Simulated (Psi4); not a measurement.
**A workflow on AgCl (SMILES [Cl][Ag])**

We compute a structure relaxation (singlet AgCl, r2SCAN-3c/def2-mTZVPP), then the energy (doublet AgCl+, U-r2SCAN-3c/def2-mTZVPP), then a structure relaxation (doublet AgCl+, U-r2SCAN-3c/def2-mTZVPP), then a single-point energy (singlet AgCl, r2SCAN-3c/def2-mTZVPP) of AgCl. 

The calculation is run with Psi4 1.11.

**Experimental background.**

Huber and Herzberg, Constants of Diatomic Molecules quotes, for the gas: bond length 2.28079 Å.

The results are compared with them further down.

## (1) Starting point

AgCl: 2 atoms, total charge 0, spin state singlet. As SMILES, `[Cl][Ag]`. The coordinates come from a PBE0-D4/def2-TZVP relaxation. The run starts from this shape.

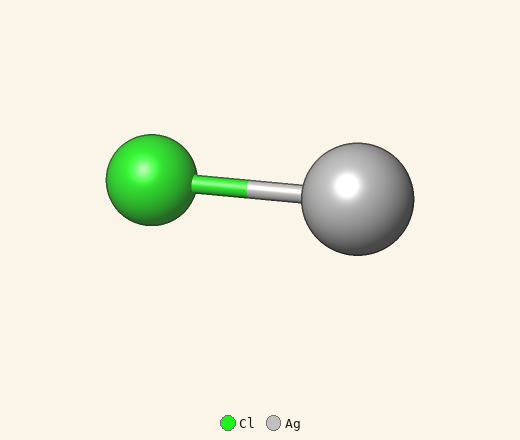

The structure, seen from a chosen angle (chlorine green, silver light grey).

## (2) A structure relaxation at r2SCAN-3c/def2-mTZVPP (density fitting, core potential) (run 1)

job.dat

```
memory 1.6 GB

molecule {
  0 1
  Cl
  Ag 1 2.285852
}


E, wfn = optimize("r2scan-3c", return_wfn=True)
```

The run is started by

```
psi4 -n 1 job.dat job.out
```

job.out:

```text
[...]
    !!!  WARNING: ECP capability is in beta. Please check occupations closely.  !!!
[...]
  Running in c2v symmetry.
[...]
  Nuclear repulsion =   74.774849398128126
[...]
  Multiplicity = 1
[...]
  Nalpha       = 18
  Nbeta        = 18
[...]
    Number of basis functions: 60
[...]
   @DF-RKS iter   1:  -607.15417421795814   -2.51376e-01   1.12056e-02 ADIIS/DIIS
[...]
    !!!  WARNING: ECP capability is in beta. Please check occupations closely.  !!!
[...]
   @DF-RKS iter   8:  -607.24501249722562   -1.13687e-13   8.77790e-10 DIIS
[...]
    Orbital Energies [Eh]
    ---------------------
    Doubly Occupied:
       1A1  -101.161101     2A1    -9.314891     3A1    -7.058610
       1B1    -7.052052     1B2    -7.052052     4A1    -3.714535
       5A1    -2.313930     2B1    -2.308329     2B2    -2.308329
       6A1    -0.711443     7A1    -0.358715     3B2    -0.333211
       3B1    -0.333211     8A1    -0.319315     1A2    -0.319314
       9A1    -0.259489     4B1    -0.239172     4B2    -0.239172
[...]
  @DF-RKS Final Energy:  -607.24501249722562
   => Energetics <=
    Nuclear Repulsion Energy =             74.2871398891776948
    One-Electron Energy =               -1045.4626001125418497
    Two-Electron Energy =                 406.3730921371323461
    DFT Exchange-Correlation Energy =     -42.4435793390761447
    Empirical Dispersion Energy =           0.0009349280823104
    VV10 Nonlocal Energy =                  0.0000000000000000
    Total Energy =                       -607.2450124972256162
[...]
 Multipole Moments:
 ------------------------------------------------------------------------------------
     Multipole            Electronic (a.u.)      Nuclear  (a.u.)        Total (a.u.)
 ------------------------------------------------------------------------------------
 L = 1.  Multiply by 2.5417464519 to convert [e a0] to [Debye]
 Dipole X            :          0.0000000            0.0000000            0.0000000
 Dipole Y            :          0.0000000            0.0000000            0.0000000
 Dipole Z            :         37.4965565          -35.3351872            2.1613693
 Magnitude           :                                                    2.1613693
[...]
  -Total Gradient:
     Atom            X                  Y                   Z
    ------   -----------------  -----------------  -----------------
       1        0.000000000000     0.000000000000    -0.000373757680
       2        0.000000000000    -0.000000000000    -0.000435703992
[...]
    Final optimized geometry and variables:
    Molecular point group: c2v
    Full point group: C_inf_v
    Geometry (in Angstrom), charge = 0, multiplicity = 1:
    CL
    AG            1    2.300859
    Psi4 run time: 0:00:14.52
[...]
```

Standard output:

```text
Optimizer: Optimization complete!
```

It took 16 s on 1 thread of Intel Xeon Platinum 8259CL at 2.50GHz (Skylake/Cascade Lake), shared host; peak memory 0.4 GiB.

The path in brief:

```tsv
step	energy from the first frame kept (eV)	largest force (eV/Å)
0	0.0000	0.1860
1	-0.0005	0.0637
2	-0.0004	0.0224
```

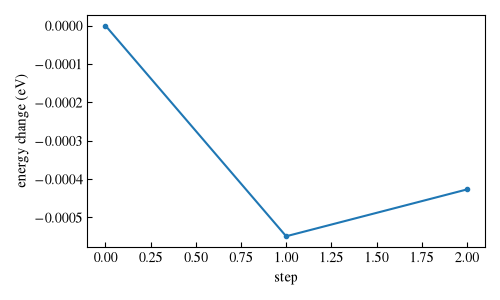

Energy along the run.

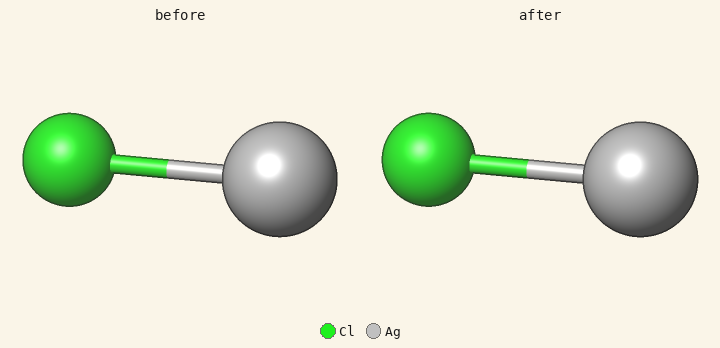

Before and after, at one scale.

After the run. Bond lengths: Cl1–Ag2 2.301 Å.

## (3) The doublet cation: a single-point energy at U-r2SCAN-3c/def2-mTZVPP (density fitting, core potential) (run 2)

agcl.in

```
memory 1600 mb

molecule {
  1 2
  Cl     0.997225    -0.380938     0.495838
  Ag    -0.961249     0.318525    -0.488583
}

set globals {
  reference uks
}

e_tot = energy("r2scan-3c")
```

The run is started by

```
psi4 -n 1 agcl.in agcl.out
```

agcl.out:

```text
[...]
    !!!  WARNING: ECP capability is in beta. Please check occupations closely.  !!!
[...]
  Running in c2v symmetry.
[...]
  Nuclear repulsion =   74.287131634756065
[...]
  Multiplicity = 2
[...]
  Nalpha       = 18
  Nbeta        = 17
[...]
    Number of basis functions: 60
[...]
   @DF-UKS iter   1:  -606.62916160244788    2.37869e-01   1.80195e-02 ADIIS/DIIS
[...]
   @DF-UKS iter  11:  -606.87631372848227   -1.46588e-09   9.53955e-08 DIIS
[...]
   @S^2 Observed:                7.548532828E-01
[...]
    Orbital Energies [Eh]
    ---------------------
    Alpha Occupied:
       1A1  -101.514199     2A1    -9.662291     1B1    -7.416878
       3A1    -7.400280     1B2    -7.395172     4A1    -3.974138
       5A1    -2.576086     2B1    -2.572252     2B2    -2.561661
       6A1    -1.052585     7A1    -0.639994     3B1    -0.627826
       3B2    -0.595690     8A1    -0.572182     1A2    -0.572065
       4B1    -0.568524     4B2    -0.535283     9A1    -0.530400
    Alpha Virtual:
      10A1    -0.353255     5B1    -0.200998     5B2    -0.195079
      11A1    -0.139871    12A1    -0.077198     6B1    -0.001225
       6B2     0.004911    13A1     0.015049    14A1     0.108476
[...]
  @DF-UKS Final Energy:  -606.87631372848227
   => Energetics <=
    Nuclear Repulsion Energy =             74.2871316347560651
    One-Electron Energy =               -1034.9253885840148541
    Two-Electron Energy =                 395.9203860482456321
    DFT Exchange-Correlation Energy =     -42.1593887286834175
    Empirical Dispersion Energy =           0.0009459012142917
    VV10 Nonlocal Energy =                  0.0000000000000000
    Total Energy =                       -606.8763137284822733
[...]
 Multipole Moments:
 ------------------------------------------------------------------------------------
     Multipole            Electronic (a.u.)      Nuclear  (a.u.)        Total (a.u.)
 ------------------------------------------------------------------------------------
 L = 1.  Multiply by 2.5417464519 to convert [e a0] to [Debye]
 Dipole X            :          0.0000000            0.0000000            0.0000000
 Dipole Y            :          0.0000000            0.0000000            0.0000000
 Dipole Z            :        -35.7933785           35.3351911           -0.4581874
 Magnitude           :                                                    0.4581874
[...]
```

Wall time 8.1 s (1 thread of Intel Xeon Platinum 8259CL at 2.50GHz (Skylake/Cascade Lake), shared host); peak memory 0.37 GiB.

## (4) The doublet cation: a geometry optimisation at U-r2SCAN-3c/def2-mTZVPP (density fitting, core potential) (run 3)

job.py

```python
import psi4

psi4.set_memory('1600 MB')
psi4.set_num_threads(1)
psi4.core.set_output_file('psi4.out', False)

molecule = psi4.geometry("""
1 2
Cl     0.997225    -0.380938     0.495838
Ag    -0.961249     0.318525    -0.488583
symmetry c1
""")

options = {'reference': 'uks'}
psi4.set_options(options)

e, wfn = psi4.optimize("r2scan-3c", molecule=molecule, return_wfn=True)
print(f'r2scan-3c energy: {e:.10f} Eh')
print(molecule.to_string(dtype='xyz', units='Angstrom'))
```

The run is started by

```
python job.py
```

psi4.out, cut to the lines that bear on the results:

```text
[...]
    !!!  WARNING: ECP capability is in beta. Please check occupations closely.  !!!
[...]
  Running in c1 symmetry.
[...]
  Nuclear repulsion =   74.287131634756065
[...]
  Multiplicity = 2
[...]
  Nalpha       = 18
  Nbeta        = 17
[...]
    Number of basis functions: 60
[...]
   @DF-UKS iter   1:  -606.63227955277546    2.39944e-01   1.03626e-02 DIIS/ADIIS
[...]
    !!!  WARNING: ECP capability is in beta. Please check occupations closely.  !!!
[...]
   @DF-UKS iter   7:  -606.87732397220748   -4.32010e-12   8.49334e-09 DIIS
[...]
   @S^2 Observed:                7.550048093E-01
[...]
  @DF-UKS Final Energy:  -606.87732397220748
   => Energetics <=
    Nuclear Repulsion Energy =             71.2001522045907933
    One-Electron Energy =               -1028.9864283502388389
    Two-Electron Energy =                 393.0658693923998612
    DFT Exchange-Correlation Energy =     -42.1576804590579854
    Empirical Dispersion Energy =           0.0007632400986915
    VV10 Nonlocal Energy =                  0.0000000000000000
    Total Energy =                       -606.8773239722074777
[...]
 Multipole Moments:
 ------------------------------------------------------------------------------------
     Multipole            Electronic (a.u.)      Nuclear  (a.u.)        Total (a.u.)
 ------------------------------------------------------------------------------------
 L = 1.  Multiply by 2.5417464519 to convert [e a0] to [Debye]
 Dipole X            :          0.0000000            0.0000000            0.0000000
 Dipole Y            :         -0.0000000           -0.0000000           -0.0000000
 Dipole Z            :        -37.2979345           36.8671964           -0.4307382
 Magnitude           :                                                    0.4307382
[...]
  -Total Gradient:
     Atom            X                  Y                   Z
    ------   -----------------  -----------------  -----------------
       1        0.000000000000    -0.000000000000     0.000222502248
       2        0.000000000000     0.000000000000     0.000370146790
[...]
    Final optimized geometry and variables:
    Molecular point group: c1
    Full point group: C_inf_v
    Geometry (in Angstrom), charge = 1, multiplicity = 2:
    CL           0.000000000000    -0.000000000000     1.808916333362
    AG          -0.000000000000     0.000000000000    -0.591699869751
[...]
```

On the terminal:

```text
Some dependencies such as QCElemental have not yet finished migration to pydantic v2. If issues are encountered please downgrade pydantic or upgrade QCElemental as appropriate
	Energy has increased in a minimization.
	Energy ratio indicates iffy step.
	Intrafrag trust radius decreased to   0.25.
Optimizer: Optimization complete!
r2scan-3c energy: -606.8773239722 Eh
2
1 2 AgCl
Cl                    0.000000000000     0.000000000000     1.808916333362
Ag                    0.000000000000     0.000000000000    -0.591699869751
```

Run time: 35 s. Hardware: 1 thread of Intel Xeon Platinum 8259CL at 2.50GHz (Skylake/Cascade Lake), shared host; peak memory 0.41 GiB.

The path in brief:

```tsv
step	energy from the first frame kept (eV)	largest force (eV/Å)
0	0.0000	0.6756
1	-0.0201	0.3341
2	-0.0272	0.0823
3	-0.0275	0.0310
4	-0.0275	0.0190
```

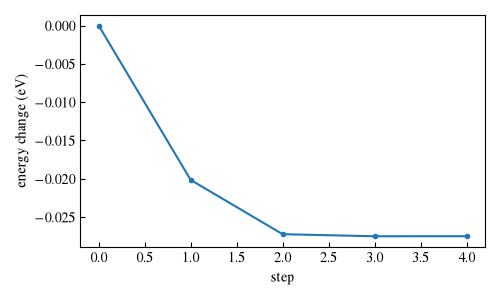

Energy along the run.

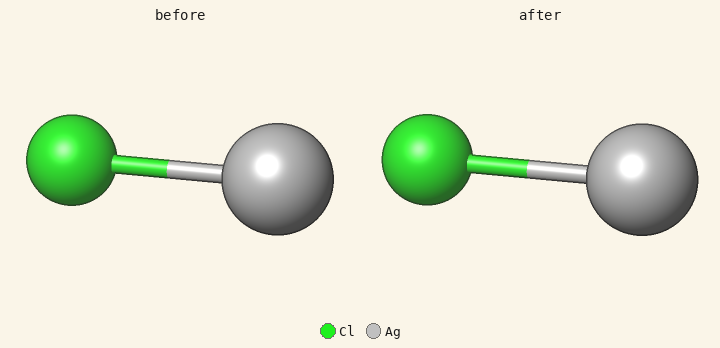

Before and after, at one scale.

After the run. Bond lengths: Cl1–Ag2 2.401 Å.

## (5) A single-point energy at r2SCAN-3c/def2-mTZVPP (density fitting, core potential) (run 4)

job.dat

```
memory 1600 mb

molecule {
  0 1
  Cl
  Ag 1 r2

  r2 = 2.400616
}


energy('r2scan-3c')
```

The run is started by

```
psi4 -i job.dat -o job.out -n 1
```

job.out:

```text
[...]
    !!!  WARNING: ECP capability is in beta. Please check occupations closely.  !!!
[...]
  Running in c2v symmetry.
[...]
  Nuclear repulsion =   71.200158228725442
[...]
  Multiplicity = 1
[...]
  Nalpha       = 18
  Nbeta        = 18
[...]
    Number of basis functions: 60
[...]
   @DF-RKS iter   1:  -607.14642189512927   -3.05865e-01   1.14050e-02 ADIIS/DIIS
[...]
   @DF-RKS iter   9:  -607.24320565373125   -1.57660e-08   4.76595e-07 DIIS
[...]
    Orbital Energies [Eh]
    ---------------------
    Doubly Occupied:
       1A1  -101.156768     2A1    -9.310111     3A1    -7.053907
       1B1    -7.047302     1B2    -7.047302     4A1    -3.715065
       5A1    -2.313025     2B2    -2.309682     2B1    -2.309682
       6A1    -0.702740     7A1    -0.349984     3B1    -0.330054
       3B2    -0.330054     8A1    -0.321354     1A2    -0.321354
       9A1    -0.260359     4B1    -0.236643     4B2    -0.236643
[...]
  @DF-RKS Final Energy:  -607.24320565373125
   => Energetics <=
    Nuclear Repulsion Energy =             71.2001582287254422
    One-Electron Energy =               -1039.3799182084289896
    Two-Electron Energy =                 403.3690644862892896
    DFT Exchange-Correlation Energy =     -42.4332624501423794
    Empirical Dispersion Energy =           0.0007522898254473
    VV10 Nonlocal Energy =                  0.0000000000000000
    Total Energy =                       -607.2432056537312519
[...]
 Multipole Moments:
 ------------------------------------------------------------------------------------
     Multipole            Electronic (a.u.)      Nuclear  (a.u.)        Total (a.u.)
 ------------------------------------------------------------------------------------
 L = 1.  Multiply by 2.5417464519 to convert [e a0] to [Debye]
 Dipole X            :          0.0000000            0.0000000            0.0000000
 Dipole Y            :          0.0000000            0.0000000            0.0000000
 Dipole Z            :         39.1608624          -36.8671933            2.2936691
 Magnitude           :                                                    2.2936691
[...]
```

Wall time 6.3 s (1 thread of Intel Xeon Platinum 8259CL at 2.50GHz (Skylake/Cascade Lake), shared host); peak memory 0.37 GiB.

## (6) Summary of results

| quantity | value |
| --- | --- |
| run 1, r2SCAN-3c/def2-mTZVPP: total energy at the end | -607.24501 Eh |
| run 1, r2SCAN-3c/def2-mTZVPP: dipole moment | 5.49 D |
| run 1, r2SCAN-3c/def2-mTZVPP: HOMO energy | -6.51 eV |
| run 1, r2SCAN-3c/def2-mTZVPP: LUMO energy | -3.90 eV |
| run 1, r2SCAN-3c/def2-mTZVPP: HOMO–LUMO gap | 2.61 eV |
| run 1, r2SCAN-3c/def2-mTZVPP: bond length | 2.301 Å |
| doublet cation, run 2: total energy | -606.87631 Eh |
| doublet cation, run 2: HOMO energy (highest over α and β) | -14.21 eV |
| doublet cation, run 2: LUMO energy (lowest over α and β) | -13.46 eV |
| doublet cation, run 2: ⟨S²⟩ | 0.755 |
| doublet cation, run 3: total energy at the end | -606.87732 Eh |
| doublet cation, run 3: HOMO energy (highest over α and β) | -14.17 eV |
| doublet cation, run 3: LUMO energy (lowest over α and β) | -13.36 eV |
| doublet cation, run 3: bond length | 2.401 Å |
| doublet cation, run 3: ⟨S²⟩ | 0.755 |
| run 4, r2SCAN-3c/def2-mTZVPP: total energy | -607.24321 Eh |
| run 4, r2SCAN-3c/def2-mTZVPP: dipole moment | 5.83 D |
| run 4, r2SCAN-3c/def2-mTZVPP: HOMO energy | -6.44 eV |
| run 4, r2SCAN-3c/def2-mTZVPP: LUMO energy | -4.05 eV |
| run 4, r2SCAN-3c/def2-mTZVPP: HOMO–LUMO gap | 2.39 eV |
| adiabatic ionisation energy (to the doublet cation, no zero-point term) | 10.005 eV |

What this shows: The adiabatic ionisation energy (to the doublet cation, no zero-point term) is 10.01 eV (965 kJ/mol). The optimisation (run 1, r2SCAN-3c/def2-mTZVPP) took 3 steps and changed the energy by -0.000 eV. At r2SCAN-3c/def2-mTZVPP: Experiment gives 2.281 Å for the bond length (Huber and Herzberg, Constants of Diatomic Molecules), so the computed value is 0.020 Å (0.9 %) too high. The optimisation (doublet cation, run 3) took 5 steps and changed the energy by -0.027 eV.
